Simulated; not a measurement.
Single-point calculation of TaN

- system: TaN (2 atoms in the cell)
- method: DFT, LDA, plane waves, PAW, no spin polarisation

The structure derives from an entry of the Crystallography Open Database. Figures and captions count atoms from 1; the log counts them from 0 in places.

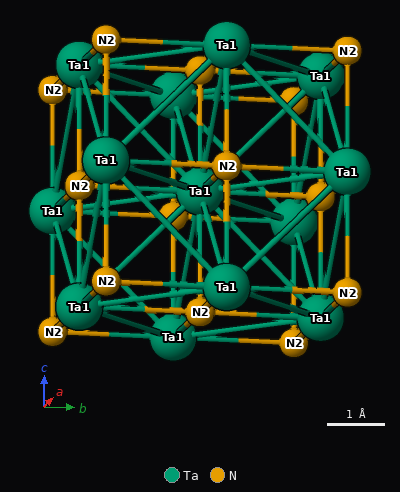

The input geometry (ball-and-stick view of the cell 4 times as large as that of the calculation, set on its symmetry axes, seen at an oblique angle; atoms are numbered from 1 in the order of the input). An atom can appear more than once, as a periodic image. Near neighbours in the periodic cell (some may lie outside the picture): Ta has 6 N at 2.18 Å and 12 Ta at 3.08 Å; N has 6 Ta at 2.18 Å.

## Input
```yaml
crystal:
  lattice:
    - [0.0, 2.179, 2.179]
    - [2.179, 0.0, 2.179]
    - [2.179, 2.179, 0.0]
  atoms:
    - { symbol: Ta, position: [0.5, 0.5, 0.5] }
    - { symbol: "N", position: [0.0, 0.0, 0.0] }
kpoints:
  mp_grid: { grid: [9, 9, 9] }
  band_path:
    path:
      - [0.0, 0.0, 0.0]
      - [0.5, 0.0, 0.5]
      - [0.625, 0.25, 0.625]
      - [0.375, 0.375, 0.75]
      - [0.0, 0.0, 0.0]
      - [0.5, 0.5, 0.5]
      - [0.5, 0.25, 0.75]
      - [0.5, 0.0, 0.5]
    npoints: 5
scf:
  occupations: { method: fermi_dirac, width: 0.02 }
  n_extra_bands: 2
  convergence: { dr2_threshold: 1.0e-06 }
hamiltonian:
  xc: lda
  pseudopotentials: { kind: paw }
output:
  forces: true
  stress: true
  eigenvalues: true
  efg: { contact_densities: true }
  write_density: true
  write_potential: true
  elf: true
  volumetric_format: npy
```

Machine: 1 thread of AMD EPYC (Zen 5), 32 GiB of memory available, shared host.

Launch command:
```bash
dft run input.yaml --threads 1 --pin off --max-ram 2048MiB --backend cpu --events-out ev --progress --plain --runs-dir out
```

## The program's output
```
Warning: scf.convergence.dr2_threshold = 1e-6 eV is looser than this run's default, which is 1e-7 eV or tighter. The error in the forces grows as the threshold's square root, so leave the key out unless less accurate forces are enough
Warning: output.stress: scf.convergence.dr2_threshold = 1e-6 eV is looser than the 2e-10 eV advised for a printed stress (1e-10 eV for each atom of the cell: 2). What an SCF threshold leaves in a stress goes as its square root, and in the free energy as the threshold itself, and one threshold admits the most on a small cell: of the crystals measured, under no hybrid functional and no lock of the moments, on runs that ended without the residual-converged pass, on stresses that held no estimate of that error, the worst erred by over 100 MPa in a component at 1e-7 eV an atom and by under 5 at 1e-10. Set scf.convergence.dr2_threshold to 2e-10 eV or tighter. The threshold is an SCF's pass mark: one that does not reach it within its budget of iterations ends unconverged, or closes short of it on a stop that the run arms, and scf.convergence.dr2_threshold's page says what that costs each kind of run
scf.n_extra_bands = 2 over 9 filled bands (N_el = 18.0): the run solves 11 bands
Ta: output.efg is read without spin–orbit coupling, which moves field gradients at and beside such atoms by some per cent and up to a factor of two; PAW files take it under magnetization.noncollinear and magnetization.spin_orbit
Engine: dft, x86_64-unknown-linux-gnu
Pseudopotentials: kind: paw
Pseudopotential: Ta, paw, valence charge 13, recommended cutoff 420 eV (normal), Ta.paw
Pseudopotential: N, paw, valence charge 5, recommended cutoff 420 eV (normal), N.paw
Functional definition: SPW92
  exchange = slater_x
  correlation = pw_c
Crystal: 2 atoms, lattice volume = 20.692 Å³
Basis set: ecut = 420 eV, 411 PW (Γ)
Bands: 11, of which v1, the nominal top of the filled ones, is band 9 counted from 1 (8 counted from 0)
Symmetry: 48 space group operations
Space group: Fm-3m (ITA 225), of the structure as read, at distance tolerance 2.7e-5 Å
k-points: 35 of 729
Non-local potential: Ta, projectors of the file, l = 0: 3, l = 1: 2, l = 2: 2, l = 3: 1
Non-local potential: N, projectors of the file, l = 0: 2, l = 1: 2, l = 2: 1
PAW form: soft (Blöchl's): semilocal exchange-correlation on the pseudo side does not see the compensation charge
PAW frozen core: Ta, regenerated for the run's functional, and the local potential with it (the file was generated under x = pbe(κ = 0.804, μ = 0.2195149727645171), c = pbe(β = 0.06672455060314922))
PAW frozen core: N, regenerated for the run's functional, and the local potential with it (the file was generated under x = pbe(κ = 0.804, μ = 0.2195149727645171), c = pbe(β = 0.06672455060314922))
PAW one-centre angular grid: Ta, 590 points (default); XC on 64 Gauss nodes
PAW one-centre angular grid: N, 110 points (default); XC on 64 Gauss nodes
Initial density: superposition of atomic densities (neutral atoms: chi_scale 0, normalization atom), corrected by the library's trained network
Initial wavefunctions: pseudopotential atomic-orbital guess
Functional: x = slater, c = lda
SCF iter   1: F=—  HF=-10058.713924 eV  |F-HF|=—  |Δ(HF+E_count)|=         —  Δρ=1.20e-2  dr2=3.37e-2  ethr=1.77e-3  ⟨swp⟩=6.1  Hψ=2079  notcnv=0
preconditioner: auto → none  [insulator: Δε(μ)=0.085 eV  Ē_g=9.800 eV  σ=0.020 eV  W_gap=0.64  n_scr=8 (ndim 8)  ℏωp=25.8 eV  f_vac=0.000  D(μ)=0.96/eV (n_scr^D=14)  ε∞_Penn≈7.9]
SCF iter   2: F=—  HF=-10058.711050 eV  |F-HF|=—  |Δ(HF+E_count)|=   2.87e-3  Δρ=9.76e-3  dr2=1.78e-2  ethr=1.87e-4  ⟨swp⟩=2.1  Hψ=877  notcnv=0
SCF iter   3: F=—  HF=-10058.706388 eV  |F-HF|=—  |Δ(HF+E_count)|=   4.66e-3  Δρ=2.04e-3  dr2=2.20e-4  ethr=9.88e-5  ⟨swp⟩=2.0  Hψ=618  notcnv=0
SCF iter   4: F=—  HF=-10058.706359 eV  |F-HF|=—  |Δ(HF+E_count)|=   2.89e-5  Δρ=1.53e-4  dr2=4.10e-6  ethr=1.22e-6  ⟨swp⟩=2.1  Hψ=537  notcnv=0
iter 5 did not close the SCF: its close was put off for the readings that it lacked (scf_convergence_deferred on its scf_iter line)
SCF iter   5: F=-10058.706358 eV  HF=-10058.706358 eV  |F-HF|=1.04e-8  |Δ(HF+E_count)|=   6.11e-7  Δρ=2.00e-5  dr2=2.98e-8  ethr=2.28e-8  ⟨swp⟩=2.0  Hψ=545  notcnv=0
SCF iter   6: F=-10058.706358 eV  HF=-10058.706358 eV  |F-HF|=3.09e-10  |Δ(HF+E_count)|=   4.60e-9  Δρ=1.75e-6  dr2=4.08e-10  ethr=1.66e-10  ⟨swp⟩=5.7  Hψ=2405  notcnv=0
SCF 1 converged in 6 iterations: F = -10058.706358 eV  dr2 = 4.08e-10
  greatest PAW one-centre occupation: 1.000 electrons in one spin orbital (limit 2), on the Ta atom at site 0 (counted from 0), in its partial waves of l = 0
```

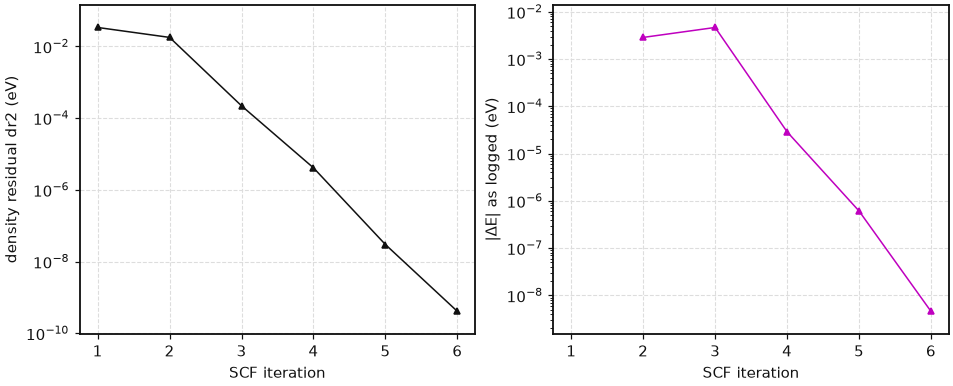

Convergence of the self-consistent field: density residual dr2 and size of the energy change against the SCF iteration. The residual falls at every step.

```
NSCF: frozen V_eff on 36 k-points
SCF converged after 6 iterations
Free energy (F): -10058.706358 eV
Harris-Foulkes:  -10058.706358 eV  (|F-HF|=3.09e-10)
Internal energy: -10058.705236 eV  (E = F + TS)
E sigma→0 (E₀):  -10058.705797 eV
Entropy (-TS):   -0.001122 eV (-0.561 meV/atom)
Fermi energy:    21.843937 eV
--- Per-component energies (eV) ---
  E_band       = -39.522188
  E_kinetic    = 502.793134
  E_local      = -571.274273  (includes V_loc(G=0)·N_el)
  E_nonlocal   = 67.416195
  E_hartree    = 191.822477
  E_xc         = -278.530403
  E_vxc        = -282.942423  (∫ρ·V_xc dr)
  E_paw        = -8267.751002  (= ΣΔE_a)
  E_vpaw       = -139.160228  (= ΣTr[D̂ρ^β])
  E_aug_tail   = 0.000237  (compensation charges beyond the density's cutoff)
  E_ewald      = -1703.520548
  E_core_change = 0.338947  (= ΣΔE_core)
  E_smearing   = -0.001122  (= −TS)
  E_closure    = 0.000000  (closes the sum)
  Σ components = -10058.706358   (vs F -10058.706358, Δ=0.00e0)
--- Forces (eV/Å), atoms counted from 1 ---
  atom   1  Ta     0.00000000    -0.00000000     0.00000000
  atom   2  N     -0.00000000     0.00000000     0.00000000
  max |Σ_I F_I| component: 1.63e-29 eV/Å
--- Stress (GPa, compression-positive) ---
       -2.578175       0.000000       0.000000
        0.000000      -2.578175       0.000000
       -0.000000      -0.000000      -2.578175
  P = ⅓ Tr σ = -2.5782 GPa (-25.782 kbar)
--- PAW observables at the nuclei: V_zz in 10²¹ V/m², potentials from the cell's mean, atoms counted from 1 ---
  atom   1  Ta V_zz =    -0.000000   η = 0.0000   by run symmetry: forbidden
            electrostatic potential = -14502.568257 V   contact ρ = 8123612.916259 e/Å³
  atom   2  N  V_zz =    -0.000000   η = 0.0000   by run symmetry: forbidden
            electrostatic potential = -530.772384 V   contact ρ = 1389.937371 e/Å³
--- Band table (eV; the first three rows and the last of 35) ---
  k-point 0: bands = ["-47.4171", "-13.6510", "-13.6510", "-13.6510", "3.1192", "18.1059", "18.1059", "18.1059", "19.7599", "19.7599", "19.7599"]
  k-point 1: bands = ["-47.4095", "-13.7713", "-13.6617", "-13.6617", "3.4321", "16.7901", "17.1803", "17.1803", "20.2057", "20.2057", "20.2924"]
  k-point 2: bands = ["-47.3903", "-14.0646", "-13.6886", "-13.6886", "4.2671", "14.7163", "15.8211", "15.8211", "20.9714", "21.2137", "21.2137"]
  k-point 34: bands = ["-47.3320", "-14.2829", "-14.1639", "-13.9620", "5.1577", "14.1370", "15.1326", "15.1512", "21.1529", "22.4602", "25.5317"]
```

## File bands.tsv
```
# k_distance	band_0	band_1	band_2	band_3	band_4	band_5	band_6	band_7	band_8	band_9	band_10
# fermi_ev = 21.843937
# lock_threshold_ev = 1e-6
# [0, 0, 0] at k_distance = 0.000000
# [0.5, 0, 0.5] at k_distance = 1.441759
# [0.625, 0.25, 0.625] at k_distance = 1.951498
# [0.375, 0.375, 0.75] at k_distance = 2.834391
# [0, 0, 0] at k_distance = 4.363607
# [0.5, 0.5, 0.5] at k_distance = 5.612207
# [0.5, 0.25, 0.75] at k_distance = 6.631685
# [0.5, 0, 0.5] at k_distance = 7.352564
# levels_relative_to = fermi_ev
# free_energy_ev = -10058.706358
# largest_residual_norms_ev = 9.842e-4 1.575e-3 1.502e-3 1.561e-3 5.847e-4 1.620e-3 1.313e-3 1.270e-3 1.794e-3 1.344e-3 1.481e-3
0.000000	-69.261033	-35.494943	-35.494943	-35.494943	-18.724736	-3.738029	-3.738029	-3.738029	-2.084042	-2.084042	-2.084042
0.288352	-69.252776	-35.587328	-35.525579	-35.525579	-18.398199	-5.587921	-4.281290	-4.281290	-2.565706	-1.016438	-1.016438
0.576704	-69.231203	-35.812291	-35.605394	-35.605394	-17.679305	-7.645300	-4.758616	-4.758616	-3.600339	0.779858	0.859570
0.865055	-69.204487	-36.060542	-35.703144	-35.703144	-17.233714	-8.177462	-4.821234	-4.821234	-4.609140	1.429511	2.623149
1.153407	-69.182831	-36.240473	-35.781520	-35.781520	-17.329678	-7.252066	-5.292666	-4.643346	-4.643346	2.022225	3.599111
1.441759	-69.174558	-36.304726	-35.811322	-35.811322	-17.459896	-6.510702	-5.531114	-4.528720	-4.528720	2.268738	3.808806
1.543707	-69.174546	-36.298863	-35.822461	-35.807782	-17.428011	-6.521867	-5.702125	-4.634196	-4.370443	2.436072	3.748991
1.645654	-69.174591	-36.281489	-35.854579	-35.797440	-17.334976	-6.554424	-6.092592	-4.920934	-4.006557	2.902827	3.579815
1.747602	-69.174773	-36.253164	-35.903728	-35.780819	-17.188115	-6.602773	-6.587874	-5.315088	-3.513459	3.326216	3.412880
1.849550	-69.175272	-36.214839	-35.964019	-35.758811	-16.999731	-7.134964	-6.659334	-5.748226	-2.901358	3.014827	3.120806
1.951498	-69.176304	-36.167798	-36.028346	-35.732579	-16.787092	-7.691415	-6.714777	-6.170369	-2.174411	2.667040	2.765098
2.128076	-69.177034	-36.151032	-36.033931	-35.736680	-16.665399	-7.940102	-6.756483	-6.454714	-1.517458	1.720397	3.172535
2.304655	-69.177528	-36.155357	-36.001850	-35.760195	-16.572664	-8.098032	-6.800519	-6.670146	-0.527519	0.600656	3.448401
2.481234	-69.177528	-36.155357	-36.001850	-35.760195	-16.572664	-8.098032	-6.800519	-6.670146	-0.527519	0.600656	3.448401
2.657812	-69.177034	-36.151032	-36.033931	-35.736680	-16.665399	-7.940102	-6.756483	-6.454714	-1.517458	1.720397	3.172535
2.834391	-69.176304	-36.167798	-36.028346	-35.732579	-16.787092	-7.691415	-6.714777	-6.170369	-2.174411	2.667040	2.765098
3.140234	-69.184745	-36.173792	-35.990653	-35.642468	-16.257431	-8.998435	-7.091786	-6.766958	0.466378	1.455789	1.531405
3.446078	-69.203404	-36.141090	-35.798124	-35.563211	-16.472915	-8.981672	-7.223448	-6.452382	0.077217	0.398807	2.080172
3.751921	-69.229054	-35.913211	-35.635275	-35.515981	-17.418354	-7.522755	-6.464806	-5.650814	-1.075405	-0.628881	0.745679
4.057764	-69.251867	-35.626843	-35.530514	-35.498206	-18.350132	-5.338439	-4.959092	-4.503850	-1.825245	-1.527091	-1.110997
4.363607	-69.261033	-35.494943	-35.494943	-35.494943	-18.724736	-3.738029	-3.738029	-3.738029	-2.084042	-2.084042	-2.084042
4.613327	-69.254844	-35.593317	-35.503670	-35.503670	-18.469835	-4.858579	-4.526139	-4.526139	-1.711412	-1.711412	-1.615561
4.863047	-69.238627	-35.842837	-35.526386	-35.526386	-17.774453	-6.713754	-5.768559	-5.768559	-1.027783	-0.869712	-0.869712
5.112767	-69.218528	-36.136670	-35.554165	-35.554165	-16.822079	-8.491518	-6.790117	-6.790117	-0.176815	0.311732	0.311732
5.362487	-69.202216	-36.363980	-35.576420	-35.576420	-15.896932	-9.877532	-7.436465	-7.436465	1.102885	1.516529	1.516529
5.612207	-69.195970	-36.448559	-35.584877	-35.584877	-15.466729	-10.453287	-7.656651	-7.656651	2.079982	2.079982	2.182286
5.816103	-69.193914	-36.423056	-35.632207	-35.597995	-15.604890	-10.225322	-7.546347	-7.531411	1.452475	1.857808	2.239609
6.019998	-69.188536	-36.350881	-35.754319	-35.637662	-15.944561	-9.604179	-7.246312	-7.240917	0.629339	1.172024	2.584174
6.223894	-69.181889	-36.244927	-35.901788	-35.703233	-16.328667	-8.760277	-6.952765	-6.877069	0.127297	0.447667	3.092415
6.427789	-69.176498	-36.128783	-36.018423	-35.786519	-16.616405	-7.929123	-6.775470	-6.678586	-0.053964	0.018876	3.598361
6.631685	-69.174436	-36.062373	-36.062373	-35.840342	-16.721740	-7.491266	-6.720844	-6.720844	-0.078434	-0.078434	3.822660
6.775861	-69.174449	-36.138172	-35.985750	-35.837581	-16.801616	-7.254132	-6.716732	-6.646249	-1.227078	1.066628	3.821307
6.920036	-69.174478	-36.205846	-35.915898	-35.830348	-16.999846	-6.662689	-6.607020	-6.470199	-2.317428	2.128134	3.733160
7.064212	-69.174520	-36.259098	-35.859959	-35.821376	-17.226378	-6.591293	-6.181347	-5.725129	-3.299731	3.007824	3.182627
7.208388	-69.174547	-36.293059	-35.823803	-35.814090	-17.397175	-6.532902	-5.799223	-4.893357	-4.113438	2.572952	3.598836
7.352564	-69.174558	-36.304726	-35.811322	-35.811322	-17.459896	-6.510702	-5.531114	-4.528720	-4.528720	2.268738	3.808806
```

## File rho_z.tsv
```
# z_ang	rho[e/angstrom^3]
# format = dft-planar-average/11
# lattice	0.000000000	2.179000000	2.179000000
# lattice	2.179000000	0.000000000	2.179000000
# lattice	2.179000000	2.179000000	0.000000000
# sites	2
# site	73	2.179000000	2.179000000	2.179000000
# site	7	0.000000000	0.000000000	0.000000000
0.000000	7.754020e-1
0.128399	7.660248e-1
0.256798	7.383480e-1
0.385196	7.006224e-1
0.513595	6.749115e-1
0.641994	6.864159e-1
0.770393	7.463992e-1
0.898792	8.451798e-1
1.027190	9.579544e-1
1.155589	1.057611e0
1.283988	1.126949e0
1.412387	1.163564e0
1.540786	1.174310e0
1.669184	1.163564e0
1.797583	1.126949e0
1.925982	1.057611e0
2.054381	9.579544e-1
2.182780	8.451798e-1
2.311179	7.463992e-1
2.439577	6.864159e-1
2.567976	6.749115e-1
2.696375	7.006224e-1
2.824774	7.383480e-1
2.953173	7.660248e-1
```

## File v_z.tsv
```
# z_ang	v_es[eV]	v_tot[eV]
# format = dft-planar-average/11
# xc	lda
# density_cutoff_ev	1680
# datasets	Ta=:simpson_from_first_knot:soft:shift=-2157381	N=:simpson_from_first_knot:soft:shift=-528844
# lattice	0.000000000	2.179000000	2.179000000
# lattice	2.179000000	0.000000000	2.179000000
# lattice	2.179000000	2.179000000	0.000000000
# sites	2
# site	73	2.179000000	2.179000000	2.179000000
# site	7	0.000000000	0.000000000	0.000000000
0.000000	1.076030e1	-2.448907e0
0.128399	1.089114e1	-2.317568e0
0.256798	1.118095e1	-2.032972e0
0.385196	1.143836e1	-1.804495e0
0.513595	1.148677e1	-1.833347e0
0.641994	1.115173e1	-2.318307e0
0.770393	1.025985e1	-3.445099e0
0.898792	8.717848e0	-5.294952e0
1.027190	6.694116e0	-7.660257e0
1.155589	4.645025e0	-1.003034e1
1.283988	2.945496e0	-1.198161e1
1.412387	1.815973e0	-1.326621e1
1.540786	1.422087e0	-1.371165e1
1.669184	1.815973e0	-1.326621e1
1.797583	2.945496e0	-1.198161e1
1.925982	4.645025e0	-1.003034e1
2.054381	6.694116e0	-7.660257e0
2.182780	8.717848e0	-5.294952e0
2.311179	1.025985e1	-3.445099e0
2.439577	1.115173e1	-2.318307e0
2.567976	1.148677e1	-1.833347e0
2.696375	1.143836e1	-1.804495e0
2.824774	1.118095e1	-2.032972e0
2.953173	1.089114e1	-2.317568e0
```

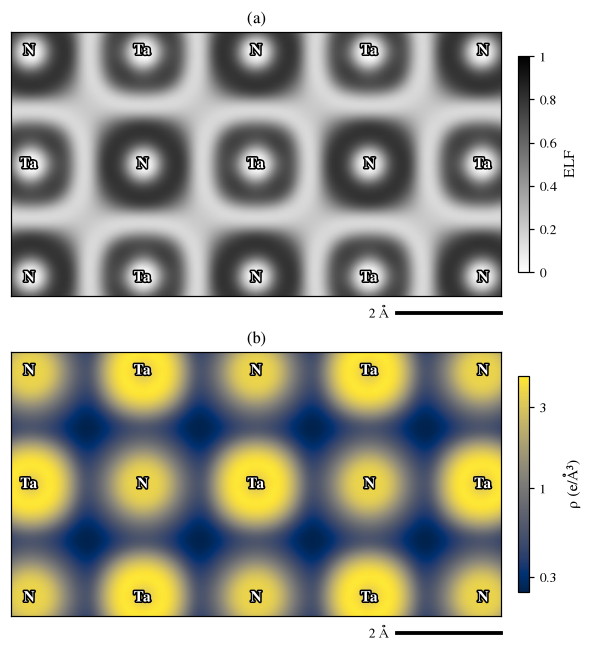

(a) ELF; (b) valence pseudo-density on the (001) plane of the conventional cell. Ta–N (2.18 Å): ρ is about 0.57 e/Å³ halfway; the ELF is about 0.15 at the midpoint; no shared pair; the contact is polar. Ta–Ta (3.08 Å): ρ is about 0.25 e/Å³ halfway; the ELF is about 0.20 at the midpoint (no shared electron pair). Away from the nuclei the density in this plane falls to 0.24 e/Å³ at its lowest. The strong features right at Ta lie inside the PAW spheres (semicore, d or f shells) and say nothing about bonding. The fields are those of the smooth PAW valence density.

## Results in brief

```tsv
quantity	value
outcome	converged
space group (tolerance 0.01 Å)	Fm-3m (225)
electrons treated	18
free energy	−10058.7064 eV
Fermi energy	21.844 eV
pressure	−2.58 GPa
largest force (length of the vector)	under 0.001 eV/Å
wall time	1.4 s
peak memory	0.39 GiB
```

## Remarks

Settings chosen away from the usual ones: scf.n_extra_bands = 2, scf.convergence.dr2_threshold = 1e-06. Warnings of the run: the SCF threshold is loose for the printed forces; the field gradients leave out spin–orbit coupling; the SCF threshold is looser than advised for the printed stress. Spin–orbit coupling is left out, which matters for Ta.
